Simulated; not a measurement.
## Geometry relaxation, with input and output: EuIn$_{15}$O$_{24}$ (charge −1) (part 1 of 5)

EuIn$_{15}$O$_{24}$ (defect cell, 40 atoms in the cell, total charge −1), computed with DFT, PBE, plane-wave PAW, default files, scalar-relativistic, spin-polarised.

The structure derives from an entry of the Crystallography Open Database. It belongs to a series of runs on one base structure; here: Eu on a In site, charge -1, ions relaxed.

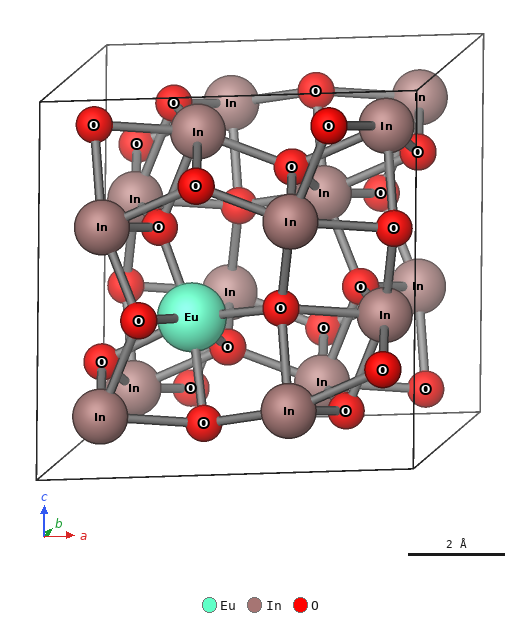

The starting structure (ball-and-stick view of the cell of the calculation, seen slightly off an axis). An atom can appear more than once, as a periodic image.

## Input file
```yaml
crystal:
  lattice:
    - [-5.487, -3.167920927, 4.8366666667]
    - [5.487, -3.167920927, 4.8366666667]
    - [0.0, 6.335841854, 4.8366666667]
  atoms:
    - { symbol: Eu, position: [0.3451136624, 0.3605779988, 0.3662383388], spin: 7.0 }
    - { symbol: In, position: [0.85731, 0.85731, 0.35731] }
    - { symbol: In, position: [0.85731, 0.35731, 0.85731] }
    - { symbol: In, position: [0.35731, 0.85731, 0.85731] }
    - { symbol: In, position: [0.14269, 0.14269, 0.14269] }
    - { symbol: In, position: [0.64269, 0.64269, 0.14269] }
    - { symbol: In, position: [0.64269, 0.14269, 0.64269] }
    - { symbol: In, position: [0.14269, 0.64269, 0.64269] }
    - { symbol: In, position: [0.64269, 0.64269, 0.64269] }
    - { symbol: In, position: [0.14269, 0.14269, 0.64269] }
    - { symbol: In, position: [0.14269, 0.64269, 0.14269] }
    - { symbol: In, position: [0.64269, 0.14269, 0.14269] }
    - { symbol: In, position: [0.85731, 0.85731, 0.85731] }
    - { symbol: In, position: [0.35731, 0.35731, 0.85731] }
    - { symbol: In, position: [0.35731, 0.85731, 0.35731] }
    - { symbol: In, position: [0.85731, 0.35731, 0.35731] }
    - { symbol: O, position: [0.601, 0.399, 0.75] }
    - { symbol: O, position: [0.101, 0.899, 0.75] }
    - { symbol: O, position: [0.101, 0.399, 0.25] }
    - { symbol: O, position: [0.601, 0.899, 0.25] }
    - { symbol: O, position: [0.75, 0.601, 0.399] }
    - { symbol: O, position: [0.25, 0.101, 0.399] }
    - { symbol: O, position: [0.25, 0.601, 0.899] }
    - { symbol: O, position: [0.75, 0.101, 0.899] }
    - { symbol: O, position: [0.399, 0.75, 0.601] }
    - { symbol: O, position: [0.899, 0.25, 0.601] }
    - { symbol: O, position: [0.899, 0.75, 0.101] }
    - { symbol: O, position: [0.399, 0.25, 0.101] }
    - { symbol: O, position: [0.399, 0.601, 0.25] }
    - { symbol: O, position: [0.899, 0.101, 0.25] }
    - { symbol: O, position: [0.899, 0.601, 0.75] }
    - { symbol: O, position: [0.399, 0.101, 0.75] }
    - { symbol: O, position: [0.25, 0.399, 0.601] }
    - { symbol: O, position: [0.75, 0.899, 0.601] }
    - { symbol: O, position: [0.75, 0.399, 0.101] }
    - { symbol: O, position: [0.25, 0.899, 0.101] }
    - { symbol: O, position: [0.601, 0.25, 0.399] }
    - { symbol: O, position: [0.101, 0.75, 0.399] }
    - { symbol: O, position: [0.101, 0.25, 0.899] }
    - { symbol: O, position: [0.601, 0.75, 0.899] }
magnetization:
  spin_polarized: true
total_charge: -1
kpoints:
  mp_grid: { grid: [3, 3, 3] }
scf:
  occupations: { method: fermi_dirac, width: 0.01 }
hamiltonian:
  xc: pbe
  pseudopotentials: { kind: paw }
output:
  forces: true
  stress: true
  populations: true
  efg:
    quadrupole_moments_barn: { Eu: 0.903, In: 0.772, O: -0.02558 }
    contact_densities: true
relax:
  f_tol: 0.03
  max_steps: 40
```

Command:
```bash
dft run input.yaml --threads 4 --pin off --max-ram 10240MiB --backend cpu --events-out ev --progress --plain --runs-dir out
```

## Log
```
Warning: output.stress: scf.convergence.dr2_threshold = 1e-7 eV (the SCF's general default) is looser than the 4e-9 eV advised for a printed stress (1e-10 eV for each atom of the cell: 40). What an SCF threshold leaves in a stress goes as its square root, and in the free energy as the threshold itself, and one threshold admits the most on a small cell: of the crystals measured, under no hybrid functional and no lock of the moments, on runs that ended without the residual-converged pass, on stresses that held no estimate of that error, the worst erred by over 100 MPa in a component at 1e-7 eV an atom and by under 5 at 1e-10. Every solve of this run answers to scf.convergence.dr2_threshold, and the tensor of one is reported: a single SCF on the reported geometry and on this run's grids (its basis.xc_grid and basis.ecutrho_ratio typed), with scf.convergence.dr2_threshold at 4e-9 eV or tighter, prints it and tightens no other solve. Else set scf.convergence.dr2_threshold to 4e-9 eV or tighter. The threshold is an SCF's pass mark: one that does not reach it within its budget of iterations ends unconverged, or closes short of it on a stop that the run arms, and scf.convergence.dr2_threshold's page says what that costs each kind of run
Eu: projections on atomic orbitals take those of the free atom [Kr 4d10] 4f7 5s2 5p6 5d0 6s2, of charge +0.00 (hamiltonian.pseudopotentials.projection_atoms); the dataset's partial waves leave at most 1.0e-3 of an orbital's norm unspanned inside its sphere
In, Eu: output.efg is read without spin–orbit coupling, which moves field gradients at and beside such atoms by some per cent and up to a factor of two; PAW files take it under magnetization.noncollinear and magnetization.spin_orbit
Engine: dft, aarch64-unknown-linux-gnu
Pseudopotentials: kind: paw
Pseudopotential: Eu, paw, valence charge 17, recommended cutoff 420 eV (normal), Eu.paw
Pseudopotential: In, paw, valence charge 13, recommended cutoff 420 eV (normal), In.paw
Pseudopotential: O, paw, valence charge 6, recommended cutoff 420 eV (normal), O.paw
Functional definition: PBE
  parameter kappa = 0.804
  parameter beta = 0.06672455060314922
  exchange = pbe_x(kappa = kappa, mu = beta*pi^2/3)
  correlation = pbe_c(beta = beta)
Crystal: 40 atoms, lattice volume = 504.437 Å³
Basis set: ecut = 420 eV, 9899 PW (Γ), exchange–correlation on 108×108×108 points (8 copies of the dense FFT grid, shifted against one another)
Bands: 222, of which v1, the nominal top of the filled ones, is band 179 counted from 1 (178 counted from 0)
Symmetry: 1 space group operations
Space group: P1 (ITA 1), of the structure as read, at distance tolerance 8.0e-5 Å
Magnetic group: BNS 1.1 (UNI 1), of the structure as read, at distance tolerance 8.0e-5 Å
k-points: 14 of 27 (time reversal used)
Non-local potential: Eu, projectors of the file, l = 0: 3, l = 1: 2, l = 2: 2, l = 3: 3
Non-local potential: In, projectors of the file, l = 0: 2, l = 1: 2, l = 2: 2, l = 3: 2
Non-local potential: O, projectors of the file, l = 0: 2, l = 1: 2, l = 2: 1
PAW form: soft (Blöchl's): semilocal exchange-correlation on the pseudo side does not see the compensation charge
PAW one-centre angular grid: Eu, 590 points (default); XC on 64 Gauss nodes
PAW one-centre angular grid: In, 590 points (default); XC on 64 Gauss nodes
PAW one-centre angular grid: O, 110 points (default); XC on 64 Gauss nodes
Initial density: superposition of atomic densities (chi_scale 0.1, normalization cell, long waves kept (reshape's long-wave potential 0.51 eV rms))
Starting moments: Σ|m| = 7 μB on 1 of 40 sites
Initial wavefunctions: pseudopotential atomic-orbital guess
Functional: x = pbe(κ = 0.804, μ = 0.2195149727645171), c = pbe(β = 0.06672455060314922)
SCF iter   1: F=—  HF=-106349.381244 eV  |F-HF|=—  |Δ(HF+E_count)|=         —  Δρ=4.12e-2 (↑4.12e-2 ↓3.54e-2)  dr2=2.49e1  dr2_m=4.60e-1  M=5.777 μB ∫|m|=6.071 μB  β_m=0.30  ethr=3.10e-3  ⟨swp⟩=6.0  Hψ=24068  notcnv=0  defer=40
Mixer restart at iter 1: flushing history
preconditioner: auto → Kerker (q_TF=auto, 2.576 Å⁻¹)  [metal: Δε(μ)=0.002 eV  Ē_g=16.572 eV  σ=0.010 eV  W_gap=0.05  n_scr=152 (ndim 8)  ℏωp=31.2 eV  f_vac=0.000  D(μ)=33.85/eV (n_scr^D=364)]
spin=Collinear: Kerker preconditioning applied to the charge; magnetization (m = ρ↑ − ρ↓) channel mixes plain (no charge-response kernel on spin).
SCF iter   2: F=—  HF=-106346.775817 eV  |F-HF|=—  |Δ(HF+E_count)|=    2.61e0  Δρ=2.69e-2 (↑2.69e-2 ↓2.52e-2)  dr2=1.27e1  dr2_m=9.71e-2  M=5.899 μB ∫|m|=6.130 μB  β_m=0.56  ethr=3.10e-3  ⟨swp⟩=2.4  Hψ=7466  notcnv=0  defer=1007
SCF iter   3: F=—  HF=-106344.040447 eV  |F-HF|=—  |Δ(HF+E_count)|=    2.74e0  Δρ=7.69e-3 (↑7.69e-3 ↓6.72e-3)  dr2=2.31e0  dr2_m=8.97e-3  M=5.976 μB ∫|m|=6.157 μB  β_m=0.58  ethr=3.10e-3  ⟨swp⟩=3.0  Hψ=11754  notcnv=0  defer=1002
SCF iter   4: F=—  HF=-106343.680582 eV  |F-HF|=—  |Δ(HF+E_count)|=   3.60e-1  Δρ=5.32e-3 (↑5.32e-3 ↓3.21e-3)  dr2=7.22e-1  dr2_m=2.58e-2  M=6.077 μB ∫|m|=6.260 μB  β_m=0.77  ethr=6.48e-4  ⟨swp⟩=3.4  Hψ=12513  notcnv=0  defer=1022
SCF iter   5: F=—  HF=-106343.786612 eV  |F-HF|=—  |Δ(HF+E_count)|=         —  Δρ=3.53e-3 (↑3.53e-3 ↓2.05e-3)  dr2=2.22e-1  dr2_m=8.74e-3  M=6.240 μB ∫|m|=6.387 μB  β_m=0.77  ethr=2.02e-4  ⟨swp⟩=3.0  Hψ=11955  notcnv=0  defer=1015
Mixer restart at iter 5: flushing history
SCF iter   6: F=—  HF=-106343.868223 eV  |F-HF|=—  |Δ(HF+E_count)|=         —  Δρ=2.90e-3 (↑2.90e-3 ↓1.11e-3)  dr2=1.08e-1  dr2_m=7.36e-3  M=6.299 μB ∫|m|=6.432 μB  β_m=1.00  ethr=6.21e-5  ⟨swp⟩=2.8  Hψ=11478  notcnv=0  defer=1015
Mixer restart at iter 6: flushing history
SCF iter   7: F=—  HF=-106343.861736 eV  |F-HF|=—  |Δ(HF+E_count)|=   6.49e-3  Δρ=1.65e-3 (↑1.65e-3 ↓9.93e-4)  dr2=5.24e-2  dr2_m=1.76e-3  M=6.369 μB ∫|m|=6.493 μB  β_m=0.77  ethr=1.40e-5  ⟨swp⟩=3.1  Hψ=11989  notcnv=0  defer=1019
SCF iter   8: F=—  HF=-106343.869582 eV  |F-HF|=—  |Δ(HF+E_count)|=   7.85e-3  Δρ=6.75e-4 (↑6.75e-4 ↓5.67e-4)  dr2=2.24e-2  dr2_m=5.82e-5  M=6.386 μB ∫|m|=6.507 μB  β_m=0.84  ethr=1.40e-5  ⟨swp⟩=3.1  Hψ=11506  notcnv=0  defer=1019
SCF iter   9: F=—  HF=-106343.868640 eV  |F-HF|=—  |Δ(HF+E_count)|=   9.43e-4  Δρ=8.39e-4 (↑8.39e-4 ↓4.26e-4)  dr2=1.40e-2  dr2_m=5.39e-4  M=6.410 μB ∫|m|=6.530 μB  β_m=0.61  ethr=6.28e-6  ⟨swp⟩=2.2  Hψ=8124  notcnv=0  defer=1020
SCF iter  10: F=—  HF=-106343.868466 eV  |F-HF|=—  |Δ(HF+E_count)|=   1.73e-4  Δρ=3.49e-4 (↑3.49e-4 ↓2.06e-4)  dr2=2.50e-3  dr2_m=1.09e-4  M=6.419 μB ∫|m|=6.538 μB  β_m=0.67  ethr=3.91e-6  ⟨swp⟩=2.9  Hψ=11530  notcnv=0  defer=1020
SCF iter  11: F=—  HF=-106343.867506 eV  |F-HF|=—  |Δ(HF+E_count)|=   9.60e-4  Δρ=2.21e-4 (↑2.21e-4 ↓8.61e-5)  dr2=6.59e-4  dr2_m=4.45e-5  M=6.429 μB ∫|m|=6.547 μB  β_m=0.83  ethr=6.99e-7  ⟨swp⟩=2.0  Hψ=11849  notcnv=0  defer=1020
SCF iter  12: F=—  HF=-106343.973998 eV  |F-HF|=—  |Δ(HF+E_count)|=         —  Δρ=5.23e-3 (↑5.23e-3 ↓1.02e-4)  dr2=2.34e-2  dr2_m=3.21e-2  M=6.399 μB ∫|m|=6.524 μB  β_m=1.00  ethr=1.85e-7  ⟨swp⟩=2.0  Hψ=11308  notcnv=0  defer=1020
Mixer restart at iter 12: flushing history
SCF iter  13: F=—  HF=-106343.858332 eV  |F-HF|=—  |Δ(HF+E_count)|=   1.16e-1  Δρ=2.86e-4 (↑2.86e-4 ↓1.72e-4)  dr2=3.29e-4  dr2_m=1.16e-4  M=6.415 μB ∫|m|=6.540 μB  β_m=0.83  ethr=1.40e-5  ⟨swp⟩=2.6  Hψ=12070  notcnv=0  defer=1020
SCF iter  14: F=—  HF=-106343.858916 eV  |F-HF|=—  |Δ(HF+E_count)|=   5.84e-4  Δρ=2.06e-4 (↑2.06e-4 ↓7.32e-5)  dr2=2.42e-4  dr2_m=4.54e-5  M=6.416 μB ∫|m|=6.541 μB  β_m=0.92  ethr=9.22e-8  ⟨swp⟩=3.0  Hψ=11495  notcnv=0  defer=1020
SCF iter  15: F=—  HF=-106343.859039 eV  |F-HF|=—  |Δ(HF+E_count)|=         —  Δρ=2.35e-4 (↑2.35e-4 ↓4.40e-5)  dr2=2.09e-4  dr2_m=6.79e-5  M=6.422 μB ∫|m|=6.547 μB  ethr=6.79e-8  ⟨swp⟩=2.5  Hψ=11644  notcnv=0  defer=1020
Mixer restart at iter 15: flushing history
SCF iter  16: F=—  HF=-106343.868052 eV  |F-HF|=—  |Δ(HF+E_count)|=         —  Δρ=1.24e-4 (↑1.24e-4 ↓4.88e-5)  dr2=4.60e-4  dr2_m=1.25e-5  M=6.416 μB ∫|m|=6.536 μB  β_m=0.92  ethr=1.85e-7  ⟨swp⟩=5.0  Hψ=13004  notcnv=0  defer=999
SCF iter  17: F=—  HF=-106343.868077 eV  |F-HF|=—  |Δ(HF+E_count)|=   2.51e-5  Δρ=6.95e-5 (↑6.95e-5 ↓4.42e-5)  dr2=2.32e-4  dr2_m=4.36e-6  M=6.416 μB ∫|m|=6.536 μB  β_m=0.85  ethr=1.29e-7  ⟨swp⟩=2.0  Hψ=12249  notcnv=0  defer=1001
SCF iter  18: F=—  HF=-106343.940846 eV  |F-HF|=—  |Δ(HF+E_count)|=         —  Δρ=3.88e-3 (↑3.88e-3 ↓8.53e-5)  dr2=1.29e-2  dr2_m=1.76e-2  M=6.389 μB ∫|m|=6.514 μB  β_m=1.00  ethr=6.50e-8  ⟨swp⟩=2.0  Hψ=11298  notcnv=0  defer=1000
Mixer restart at iter 18: flushing history
SCF iter  19: F=—  HF=-106343.864941 eV  |F-HF|=—  |Δ(HF+E_count)|=   7.59e-2  Δρ=2.44e-4 (↑2.44e-4 ↓1.38e-4)  dr2=2.23e-4  dr2_m=7.82e-5  M=6.400 μB ∫|m|=6.524 μB  β_m=0.85  ethr=1.40e-5  ⟨swp⟩=2.1  Hψ=11429  notcnv=0  defer=1004
SCF iter  20: F=—  HF=-106343.865346 eV  |F-HF|=—  |Δ(HF+E_count)|=   4.05e-4  Δρ=1.91e-4 (↑1.91e-4 ↓5.73e-5)  dr2=1.65e-4  dr2_m=3.93e-5  M=6.399 μB ∫|m|=6.524 μB  β_m=0.93  ethr=6.24e-8  ⟨swp⟩=3.0  Hψ=11499  notcnv=0  defer=1004
SCF iter  21: F=—  HF=-106343.865494 eV  |F-HF|=—  |Δ(HF+E_count)|=         —  Δρ=2.29e-4 (↑2.29e-4 ↓3.96e-5)  dr2=1.80e-4  dr2_m=6.34e-5  M=6.404 μB ∫|m|=6.529 μB  ethr=4.61e-8  ⟨swp⟩=2.5  Hψ=11492  notcnv=0  defer=1004
Mixer restart at iter 21: flushing history
SCF iter  22: F=—  HF=-106343.868041 eV  |F-HF|=—  |Δ(HF+E_count)|=         —  Δρ=7.20e-5 (↑7.20e-5 ↓3.04e-5)  dr2=1.93e-4  dr2_m=4.42e-6  M=6.414 μB ∫|m|=6.534 μB  β_m=0.93  ethr=6.50e-8  ⟨swp⟩=3.0  Hψ=10164  notcnv=0  defer=1000
SCF iter  23: F=—  HF=-106343.868030 eV  |F-HF|=—  |Δ(HF+E_count)|=   1.17e-5  Δρ=8.33e-5 (↑8.33e-5 ↓2.80e-5)  dr2=9.67e-5  dr2_m=8.33e-6  M=6.416 μB ∫|m|=6.535 μB  β_m=0.73  ethr=5.42e-8  ⟨swp⟩=2.0  Hψ=12236  notcnv=0  defer=1001
SCF iter  24: F=—  HF=-106343.868016 eV  |F-HF|=—  |Δ(HF+E_count)|=   1.34e-5  Δρ=2.20e-5 (↑2.20e-5 ↓1.77e-5)  dr2=7.10e-5  dr2_m=1.96e-7  M=6.415 μB ∫|m|=6.535 μB  β_m=0.87  ethr=2.71e-8  ⟨swp⟩=2.3  Hψ=11273  notcnv=0  defer=1000
SCF iter  25: F=—  HF=-106343.868005 eV  |F-HF|=—  |Δ(HF+E_count)|=   1.13e-5  Δρ=3.00e-5 (↑3.00e-5 ↓1.01e-5)  dr2=1.01e-5  dr2_m=8.71e-7  M=6.417 μB ∫|m|=6.536 μB  β_m=0.93  ethr=1.99e-8  ⟨swp⟩=2.0  Hψ=11214  notcnv=0  defer=1001
SCF iter  26: F=—  HF=-106343.868009 eV  |F-HF|=—  |Δ(HF+E_count)|=   3.91e-6  Δρ=2.60e-5 (↑2.60e-5 ↓2.45e-5)  dr2=1.15e-5  dr2_m=7.05e-8  M=6.418 μB ∫|m|=6.537 μB  β_m=0.74  ethr=2.84e-9  ⟨swp⟩=2.5  Hψ=11245  notcnv=0  defer=1002
SCF iter  27: F=—  HF=-106343.868007 eV  |F-HF|=—  |Δ(HF+E_count)|=   2.03e-6  Δρ=7.50e-6 (↑7.50e-6 ↓3.19e-6)  dr2=5.78e-7  dr2_m=5.90e-8  M=6.418 μB ∫|m|=6.537 μB  β_m=0.87  ethr=2.84e-9  ⟨swp⟩=2.0  Hψ=11222  notcnv=0  defer=1002
SCF iter  28: F=—  HF=-106343.868007 eV  |F-HF|=—  |Δ(HF+E_count)|=   4.34e-7  Δρ=7.70e-6 (↑7.70e-6 ↓2.58e-6)  dr2=2.85e-7  dr2_m=6.15e-8  M=6.418 μB ∫|m|=6.537 μB  β_m=0.93  ethr=1.62e-10  ⟨swp⟩=2.0  Hψ=11220  notcnv=0  defer=1002
SCF iter  29: F=-106343.867992 eV  HF=-106343.868008 eV  |F-HF|=1.60e-5  |Δ(HF+E_count)|=   9.31e-7  Δρ=4.98e-5 (↑4.98e-5 ↓3.86e-6)  dr2=1.56e-5  dr2_m=2.84e-6  M=6.416 μB ∫|m|=6.535 μB  ethr=8.00e-11  ⟨swp⟩=1.0  Hψ=17666  notcnv=0
SCF 1 converged in 29 iterations: F = -106343.867992 eV  dr2 = 1.56e-5
  greatest PAW one-centre occupation: 1.001 electrons in one spin orbital (limit 2), on the Eu atom at site 0 (counted from 0), in its partial waves of l = 0
relax step   1: F+E_penalty+E_count = -106343.86799216 eV  Δ(F+E_penalty+E_count) = +0.000e0 eV  max|allowed force component| = 3.288e0 eV/Å  Δτ_max = 0.0000 Å  (29 SCF iters, dr2 threshold 2.25e-5 eV, accepted)
Initial density: handed on by an earlier stage of this run
Starting moments: Σ|m| = 7 μB on 1 of 40 sites; this step starts from the density that it was given
Initial wavefunctions: those handed on with the density
iter 1 solved again at ethr=7.79e-5 eV; its pass at ethr=3.10e-3 eV (dr2=2.78e-1 eV) is discarded
SCF iter   1: F=—  HF=-106343.164747 eV  |F-HF|=—  |Δ(HF+E_count)|=         —  Δρ=2.50e-2 (↑2.44e-2 ↓2.50e-2)  dr2=2.79e-1  dr2_m=2.68e0  M=6.481 μB ∫|m|=6.593 μB  β_m=0.30  ethr=7.79e-5  ⟨swp⟩=1.5  Hψ=26618  notcnv=0  defer=1029
preconditioner: auto → Kerker (q_TF=auto, 2.576 Å⁻¹)  [metal: Δε(μ)=0.006 eV  Ē_g=16.068 eV  σ=0.010 eV  W_gap=0.15  n_scr=152 (ndim 8)  ℏωp=31.2 eV  f_vac=0.015  D(μ)=18.71/eV (n_scr^D=152)]
spin=Collinear: Kerker preconditioning applied to the charge; magnetization (m = ρ↑ − ρ↓) channel mixes plain (no charge-response kernel on spin).
SCF iter   2: F=—  HF=-106343.972093 eV  |F-HF|=—  |Δ(HF+E_count)|=   8.07e-1  Δρ=1.82e-2 (↑1.76e-2 ↓1.82e-2)  dr2=1.45e-1  dr2_m=1.41e0  M=6.481 μB ∫|m|=6.589 μB  β_m=0.65  ethr=7.79e-5  ⟨swp⟩=2.0  Hψ=11400  notcnv=0  defer=1032
SCF iter   3: F=—  HF=-106344.783044 eV  |F-HF|=—  |Δ(HF+E_count)|=   8.11e-1  Δρ=1.60e-3 (↑1.60e-3 ↓9.57e-4)  dr2=1.99e-2  dr2_m=3.86e-3  M=6.481 μB ∫|m|=6.592 μB  β_m=0.60  ethr=4.07e-5  ⟨swp⟩=3.0  Hψ=14241  notcnv=0  defer=1032
SCF iter   4: F=—  HF=-106344.779084 eV  |F-HF|=—  |Δ(HF+E_count)|=   3.96e-3  Δρ=3.89e-4 (↑3.86e-4 ↓3.89e-4)  dr2=6.38e-3  dr2_m=2.33e-4  M=6.481 μB ∫|m|=6.591 μB  β_m=0.75  ethr=5.58e-6  ⟨swp⟩=2.0  Hψ=11400  notcnv=0  defer=1032
SCF iter   5: F=—  HF=-106344.778670 eV  |F-HF|=—  |Δ(HF+E_count)|=   4.14e-4  Δρ=3.06e-4 (↑3.06e-4 ↓1.79e-4)  dr2=2.77e-3  dr2_m=5.80e-5  M=6.481 μB ∫|m|=6.593 μB  β_m=0.85  ethr=1.79e-6  ⟨swp⟩=2.0  Hψ=11502  notcnv=0  defer=1032
SCF iter   6: F=—  HF=-106344.778715 eV  |F-HF|=—  |Δ(HF+E_count)|=   4.52e-5  Δρ=1.65e-4 (↑1.65e-4 ↓1.60e-4)  dr2=1.16e-3  dr2_m=3.58e-6  M=6.481 μB ∫|m|=6.593 μB  β_m=0.82  ethr=7.76e-7  ⟨swp⟩=2.0  Hψ=11395  notcnv=0  defer=1032
SCF iter   7: F=—  HF=-106344.778583 eV  |F-HF|=—  |Δ(HF+E_count)|=   1.33e-4  Δρ=9.02e-5 (↑9.02e-5 ↓7.03e-5)  dr2=4.16e-4  dr2_m=3.43e-6  M=6.481 μB ∫|m|=6.594 μB  β_m=0.88  ethr=3.24e-7  ⟨swp⟩=2.0  Hψ=10948  notcnv=0  defer=1032
SCF iter   8: F=—  HF=-106344.778526 eV  |F-HF|=—  |Δ(HF+E_count)|=   5.62e-5  Δρ=1.19e-4 (↑1.19e-4 ↓3.67e-5)  dr2=1.27e-4  dr2_m=1.46e-5  M=6.481 μB ∫|m|=6.593 μB  β_m=0.94  ethr=1.17e-7  ⟨swp⟩=2.0  Hψ=11219  notcnv=0  defer=1032
SCF iter   9: F=—  HF=-106344.778526 eV  |F-HF|=—  |Δ(HF+E_count)|=   7.68e-7  Δρ=1.28e-4 (↑1.28e-4 ↓4.07e-5)  dr2=1.18e-4  dr2_m=1.46e-5  M=6.481 μB ∫|m|=6.593 μB  β_m=0.95  ethr=3.57e-8  ⟨swp⟩=2.0  Hψ=9222  notcnv=0  defer=1032
SCF iter  10: F=-106344.778452 eV  HF=-106344.778522 eV  |F-HF|=7.00e-5  |Δ(HF+E_count)|=   3.92e-6  Δρ=9.80e-5 (↑9.80e-5 ↓2.11e-5)  dr2=7.01e-5  dr2_m=9.38e-6  M=6.481 μB ∫|m|=6.593 μB  ethr=2.80e-8  ⟨swp⟩=2.5  Hψ=19037  notcnv=0
SCF 2 converged in 10 iterations: F = -106344.778452 eV  dr2 = 7.01e-5
[... from here on the iterations of each SCF are left out, up to the last one ...]
```

Time and hardware: the run behind this (40 atoms in its input) took 20 min of wall time on 4 threads of Arm Neoverse V2, with a peak memory of 4.6 GiB. The host was shared, so the time is rough. The program was a development build.
